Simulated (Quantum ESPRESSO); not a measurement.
**SrO: band edges, effective masses and transport**

How do electrons and holes move in SrO? Find the band edges, their curvature and the transport coefficients against doping.

Method: DFT PBE, scalar-relativistic, plane waves, PseudoDojo norm-conserving pseudopotentials, table sr-pbe-0.4.1-standard, in Quantum ESPRESSO 7.5.

The database entry behind the starting cell differs from later determinations by our own check (about 0.5 % short), so it need not match the best structure at ambient conditions.

## 1. Starting point

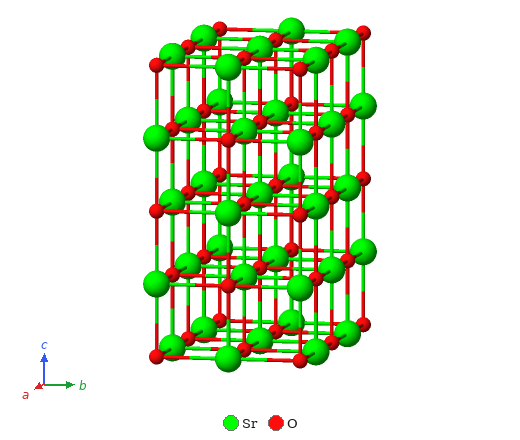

The starting structure, seen slightly off an axis (strontium green, oxygen red). 2×1×2 cells are drawn. This picture shows the conventional cell, with its axes. Some periodic images of atoms are drawn too.

## 2. A first look on a coarse mesh

A cheap first run: it tells metal from semiconductor and sets the mesh and the occupations of what follows.

The input, probe.in:

```
&CONTROL
  calculation = 'scf'
  prefix      = 'x'
  outdir      = './tmp'
  pseudo_dir  = './pseudo'
  tprnfor     = .true.
  tstress     = .true.
  verbosity   = 'high'
/
&SYSTEM
  ibrav       = 0
  nat         = 2
  ntyp        = 2
  ecutwfc     = 84.0
  occupations = 'smearing'
  smearing    = 'gaussian'
  degauss     = 0.01
/
&ELECTRONS
  conv_thr         = 1.0d-07
  mixing_beta      = 0.7
  electron_maxstep = 100
/
ATOMIC_SPECIES
 Sr     87.6200  Sr.upf
 O      15.9990  O.upf
CELL_PARAMETERS angstrom
     0.000000000    2.566300000    2.566300000
     2.566300000    0.000000000    2.566300000
     2.566300000    2.566300000    0.000000000
ATOMIC_POSITIONS crystal
 Sr     0.500000000   0.500000000   0.500000000
 O      0.000000000   0.000000000   0.000000000
K_POINTS automatic
 6 6 6 0 0 0
```

Run with:

```sh
> OMP_NUM_THREADS=1 mpirun -n 4 pw.x -nk 4 -in probe.in > probe.out
```

The program printed:

```text
Program PWSCF v.7.5

     This program is part of the open-source Quantum ESPRESSO suite
     for quantum simulation of materials; please cite
         "P. Giannozzi et al., J. Phys.:Condens. Matter 21 395502 (2009);
         "P. Giannozzi et al., J. Phys.:Condens. Matter 29 465901 (2017);
         "P. Giannozzi et al., J. Chem. Phys. 152 154105 (2020);
     in publications or presentations arising from this work. More details at

     Message from routine setup:
     using ibrav=0 with symmetry is DISCOURAGED, use correct ibrav instead

     G-vector sticks info
     --------------------
     sticks:   dense  smooth     PW     G-vecs:    dense   smooth      PW
     Sum        1075    1075    313                23589    23589    3839

     Using Slab Decomposition

     bravais-lattice index     =            0
     lattice parameter (alat)  =       6.8584  a.u.
     unit-cell volume          =     228.1124 (a.u.)^3
     number of atoms/cell      =            2
     number of atomic types    =            2
     number of electrons       =        16.00
     number of Kohn-Sham states=           12
     kinetic-energy cutoff     =      84.0000  Ry
     charge density cutoff     =     336.0000  Ry
     scf convergence threshold =      1.0E-07
     mixing beta               =       0.7000
     number of iterations used =            8  plain     mixing
     Exchange-correlation= PBE
                           (   1   4   3   4   0   0   0)

     celldm(1)=   6.858376  celldm(2)=   0.000000  celldm(3)=   0.000000
     celldm(4)=   0.000000  celldm(5)=   0.000000  celldm(6)=   0.000000

     crystal axes: (cart. coord. in units of alat)
               a(1) = (   0.000000   0.707107   0.707107 )
               a(2) = (   0.707107   0.000000   0.707107 )
               a(3) = (   0.707107   0.707107   0.000000 )

     reciprocal axes: (cart. coord. in units 2 pi/alat)
               b(1) = ( -0.707107  0.707107  0.707107 )
               b(2) = (  0.707107 -0.707107  0.707107 )
               b(3) = (  0.707107  0.707107 -0.707107 )

     PseudoPot. # 1 for Sr read from file:
     ./pseudo/Sr.upf
     Pseudo is Norm-conserving + core correction, Zval = 10.0
     Using radial grid of 1834 points,  6 beta functions with:
                l(1) =   0
                l(2) =   0
                l(3) =   1
                l(4) =   1
                l(5) =   2
                l(6) =   2

     PseudoPot. # 2 for O  read from file:
     ./pseudo/O.upf
     Pseudo is Norm-conserving + core correction, Zval =  6.0
     Using radial grid of  936 points,  5 beta functions with:
                l(1) =   0
                l(2) =   0
                l(3) =   1
                l(4) =   1
                l(5) =   2

     atomic species   valence    mass     pseudopotential
     Sr               10.00    87.62000     Sr( 1.00)
     O                 6.00    15.99900     O ( 1.00)

     48 Sym. Ops., with inversion, found

                                    s                        frac. trans.

      isym =  1     identity

 cryst.   s( 1) = (     1          0          0      )
                  (     0          1          0      )
                  (     0          0          1      )

 cart.    s( 1) = (  1.0000000 -0.0000000  0.0000000 )
                  ( -0.0000000  1.0000000  0.0000000 )
                  ( -0.0000000  0.0000000  1.0000000 )

      isym =  2     180 deg rotation - cart. axis [0,0,1]

 cryst.   s( 2) = (     0          1         -1      )
                  (     1          0         -1      )
                  (     0          0         -1      )

 cart.    s( 2) = ( -1.0000000  0.0000000  0.0000000 )
                  (  0.0000000 -1.0000000  0.0000000 )
                  (  0.0000000 -0.0000000  1.0000000 )

      isym =  3     180 deg rotation - cart. axis [0,1,0]

 cryst.   s( 3) = (     0         -1          1      )
                  (     0         -1          0      )
                  (     1         -1          0      )

 cart.    s( 3) = ( -1.0000000 -0.0000000 -0.0000000 )
                  (  0.0000000  1.0000000 -0.0000000 )
                  (  0.0000000  0.0000000 -1.0000000 )

      isym =  4     180 deg rotation - cart. axis [1,0,0]

 cryst.   s( 4) = (    -1          0          0      )
                  (    -1          0          1      )
                  (    -1          1          0      )

 cart.    s( 4) = (  1.0000000  0.0000000 -0.0000000 )
                  ( -0.0000000 -1.0000000 -0.0000000 )
                  ( -0.0000000 -0.0000000 -1.0000000 )

      isym =  5     180 deg rotation - cart. axis [1,1,0]

 cryst.   s( 5) = (    -1          0          1      )
[...]
cart.    s( 5) = ( -0.0000000  1.0000000 -0.0000000 )
[...]
isym =  6     180 deg rotation - cart. axis [1,-1,0]

 cryst.   s( 6) = (     0         -1          0      )
[...]
cart.    s( 6) = (  0.0000000 -1.0000000 -0.0000000 )
[...]
isym =  7      90 deg rotation - cart. axis [0,0,-1]

 cryst.   s( 7) = (     0          1          0      )
[...]
cart.    s( 7) = (  0.0000000  1.0000000  0.0000000 )
[...]
isym =  8      90 deg rotation - cart. axis [0,0,1]

 cryst.   s( 8) = (     1          0         -1      )
[...]
cart.    s( 8) = ( -0.0000000 -1.0000000  0.0000000 )
[...]
isym =  9     180 deg rotation - cart. axis [1,0,1]

 cryst.   s( 9) = (    -1          1          0      )
[...]
cart.    s( 9) = (  0.0000000  0.0000000  1.0000000 )
[...]
isym = 10     180 deg rotation - cart. axis [-1,0,1]

 cryst.   s(10) = (     0          0         -1      )
[...]
cart.    s(10) = ( -0.0000000  0.0000000 -1.0000000 )
[...]
isym = 11      90 deg rotation - cart. axis [0,1,0]

 cryst.   s(11) = (     0          0          1      )
[...]
cart.    s(11) = ( -0.0000000 -0.0000000  1.0000000 )
[...]
isym = 12      90 deg rotation - cart. axis [0,-1,0]

 cryst.   s(12) = (     1         -1          0      )
[...]
cart.    s(12) = (  0.0000000 -0.0000000 -1.0000000 )
[...]
isym = 13     180 deg rotation - cart. axis [0,1,1]

 cryst.   s(13) = (     1          0          0      )
[...]
cart.    s(13) = ( -1.0000000  0.0000000 -0.0000000 )
[...]
isym = 14     180 deg rotation - cart. axis [0,1,-1]

[...]
14.7066  16.5686  17.0263  17.0263

     occupation numbers
     1.0000   1.0000   1.0000   1.0000   1.0000   1.0000   1.0000   1.0000
     0.0000   0.0000   0.0000   0.0000

          k = 0.2357 0.0000-0.0000 (  2962 PWs)   bands (ev):

   -24.1595  -7.4911  -5.9284  -5.9284  -5.3210   7.0399   7.9970   7.9970
    13.2919  13.3134  15.4948  15.4948

     occupation numbers
     1.0000   1.0000   1.0000   1.0000   1.0000   1.0000   1.0000   1.0000
     0.0000   0.0000   0.0000   0.0000

          k = 0.3536 0.1179-0.1179 (  2950 PWs)   bands (ev):

   -24.1014  -7.9087  -5.9962  -5.9909  -5.1248   6.6559   7.5392   7.6895
    13.1367  14.7425  16.5566  16.7119

     occupation numbers
     1.0000   1.0000   1.0000   1.0000   1.0000   1.0000   1.0000   1.0000
     0.0000   0.0000   0.0000   0.0000

          k =-0.2357-0.4714 0.4714 (  2965 PWs)   bands (ev):

   -24.0539  -8.2354  -6.1050  -5.9914  -4.9333   6.4236   7.1696   7.2318
    14.1258  15.5475  17.4081  17.5649

     occupation numbers
     1.0000   1.0000   1.0000   1.0000   1.0000   1.0000   1.0000   1.0000
     0.0000   0.0000   0.0000   0.0000

          k =-0.1179-0.3536 0.3536 (  2972 PWs)   bands (ev):

   -24.0655  -8.2056  -6.1615  -5.9187  -4.8656   6.3311   7.0568   7.4662
    14.4361  15.3092  16.5746  17.1490

     occupation numbers
     1.0000   1.0000   1.0000   1.0000   1.0000   1.0000   1.0000   1.0000
     0.0000   0.0000   0.0000   0.0000

          k = 0.0000-0.2357 0.2357 (  2950 PWs)   bands (ev):

[...]
occupation numbers
[...]
k = 0.4714 0.0000-0.0000 (  2950 PWs)   bands (ev):

[...]
occupation numbers
[...]
k =-0.1179-0.5893 0.5893 (  2965 PWs)   bands (ev):

[...]
occupation numbers
[...]
k =-0.0000-0.4714 0.4714 (  2970 PWs)   bands (ev):

[...]
occupation numbers
[...]
k =-0.7071 0.0000 0.0000 (  2954 PWs)   bands (ev):

   -24.0231  -6.9086  -6.8102  -6.2067  -6.2067   7.6984   8.0207   8.0207
    11.4138  15.9951  18.3717  18.4765

     occupation numbers
     1.0000   1.0000   1.0000   1.0000   1.0000   1.0000   1.0000   1.0000
     0.0000   0.0000   0.0000   0.0000

          k =-0.2357-0.4714 0.7071 (  2966 PWs)   bands (ev):

   -24.0553  -7.9360  -6.2586  -6.0871  -5.1772   6.7803   7.2841   7.7555
    13.1951  15.3891  16.9866  17.5984

     occupation numbers
     1.0000   1.0000   1.0000   1.0000   1.0000   1.0000   1.0000   1.0000
     0.0000   0.0000   0.0000   0.0000

          k =-0.1179-0.3536 0.5893 (  2972 PWs)   bands (ev):

   -24.0321  -7.9235  -6.3759  -6.2287  -5.1469   6.7866   7.4461   7.5102
    14.3520  14.4772  17.1732  18.2777

     occupation numbers
     1.0000   1.0000   1.0000   1.0000   1.0000   1.0000   1.0000   1.0000
     0.0000   0.0000   0.0000   0.0000

          k =-0.7071 0.2357 0.0000 (  2982 PWs)   bands (ev):

   -24.0218  -7.4951  -6.6663  -6.3649  -5.4352   7.2256   7.6672   7.7806
    12.7890  15.7237  16.6518  19.1955

     occupation numbers
     1.0000   1.0000   1.0000   1.0000   1.0000   1.0000   1.0000   1.0000
     0.0000   0.0000   0.0000   0.0000

     the Fermi energy is     9.0255 ev

!    total energy              =    -101.78262454 Ry
     estimated scf accuracy    <       0.00000004 Ry
     smearing contrib. (-TS)   =      -0.00000000 Ry
     internal energy E=F+TS    =    -101.78262454 Ry

     The total energy is F=E-TS. E is the sum of the following terms:
     one-electron contribution =     -15.31961166 Ry
     hartree contribution      =      16.60516073 Ry
     xc contribution           =     -25.29799234 Ry
     ewald contribution        =     -77.77018127 Ry

     convergence has been achieved in   8 iterations

     Forces acting on atoms (cartesian axes, Ry/au):

     atom    1 type  1   force =     0.00000000   -0.00000000   -0.00000000
     atom    2 type  2   force =    -0.00000000    0.00000000    0.00000000
     The non-local contrib.  to forces
     atom    1 type  1   force =     0.00000000    0.00000000   -0.00000000
     atom    2 type  2   force =     0.00000000   -0.00000000   -0.00000000
     The ionic contribution  to forces
     atom    1 type  1   force =     0.00000000   -0.00000000    0.00000000
     atom    2 type  2   force =     0.00000000    0.00000000    0.00000000
     The local contribution  to forces
     atom    1 type  1   force =    -0.00000000   -0.00000000   -0.00000000
     atom    2 type  2   force =     0.00000000   -0.00000000   -0.00000000
     The core correction contribution to forces
     atom    1 type  1   force =    -0.00000000    0.00000000   -0.00000000
     atom    2 type  2   force =     0.00000000    0.00000000   -0.00000000
     The Hubbard contrib.    to forces
     atom    1 type  1   force =     0.00000000    0.00000000    0.00000000
     atom    2 type  2   force =     0.00000000    0.00000000    0.00000000
     The SCF correction term to forces
     atom    1 type  1   force =    -0.00000000   -0.00000000    0.00000000
     atom    2 type  2   force =     0.00000000   -0.00000000   -0.00000000

     Total force =     0.000000     Total SCF correction =     0.000000

     Computing stress (Cartesian axis) and pressure

          total   stress  (Ry/bohr**3)                   (kbar)     P=       30.74
   0.00020897  -0.00000000  -0.00000000           30.74       -0.00       -0.00
  -0.00000000   0.00020897  -0.00000000           -0.00       30.74       -0.00
  -0.00000000  -0.00000000   0.00020897           -0.00       -0.00       30.74

     kinetic stress (kbar)  17469.31     -0.00      0.00
                               -0.00  17469.31      0.00
                               -0.00      0.00  17469.31

     local   stress (kbar)  -6377.05     -0.00      0.00
                               -0.00  -6377.05     -0.00
                                0.00     -0.00  -6377.05

     nonloc. stress (kbar)   6363.00     -0.00      0.00
                               -0.00   6363.00     -0.00
                                0.00     -0.00   6363.00

     hartree stress (kbar)   3569.44      0.00      0.00
                                0.00   3569.44      0.00
                                0.00      0.00   3569.44

     exc-cor stress (kbar)   1952.96      0.00      0.00
                                0.00   1952.96     -0.00
                                0.00     -0.00   1952.96

     corecor stress (kbar)  -6229.45     -0.00      0.00
                               -0.00  -6229.45      0.00
                                0.00      0.00  -6229.45

     ewald   stress (kbar) -16717.47      0.00     -0.00
                                0.00 -16717.47      0.00
                               -0.00      0.00 -16717.47

     hubbard stress (kbar)      0.00      0.00      0.00
                                0.00      0.00      0.00
                                0.00      0.00      0.00

     DFT-D   stress (kbar)      0.00      0.00      0.00
[...]
XDM     stress (kbar)      0.00      0.00      0.00
[...]
dft-nl  stress (kbar)      0.00      0.00      0.00
                                0.00      0.00      0.00
                                0.00      0.00      0.00

     TS-vdW  stress (kbar)      0.00      0.00      0.00
                                0.00      0.00      0.00
                                0.00      0.00      0.00

     MDB     stress (kbar)      0.00      0.00      0.00
                                0.00      0.00      0.00
                                0.00      0.00      0.00

     3D-RISM stress (kbar)      0.00      0.00      0.00
                                0.00      0.00      0.00
                                0.00      0.00      0.00

     Writing all to output data dir ./tmp/x.save/ :
     XML data file, charge density, pseudopotentials, collected wavefunctions

   JOB DONE.
```

Elapsed: 2.5 s, on 4 MPI ranks of Intel Xeon 6975P-C (Granite Rapids), shared host; peak memory 0.08 GiB; 9.1 s of CPU time.

A gap read on the k-mesh alone can miss the band edges.

This step gave:

* free energy: -1384.8232 eV
* energy per atom: -692.4116 eV
* volume per atom: 16.90 Å³
* pressure: 3.074 GPa
* gap on the ground-state mesh: 3.319 eV

The cell starts compressed (3.1 GPa), and the mesh shows a gap of 3.32 eV.

(Continued in part 2 of 4.)

[Launcher and loader lines and one remark on files are left out of these logs.]

[Logs are printed without paths, hosts, clocks, repeated set-up lines and the standing remarks that a program may print on its own settings, such as how far it seeks lower states.]

[Hosts, paths, dates, database ids (printed as entryN), source tags and the programs' standing remarks are cut or masked in the printed files.]
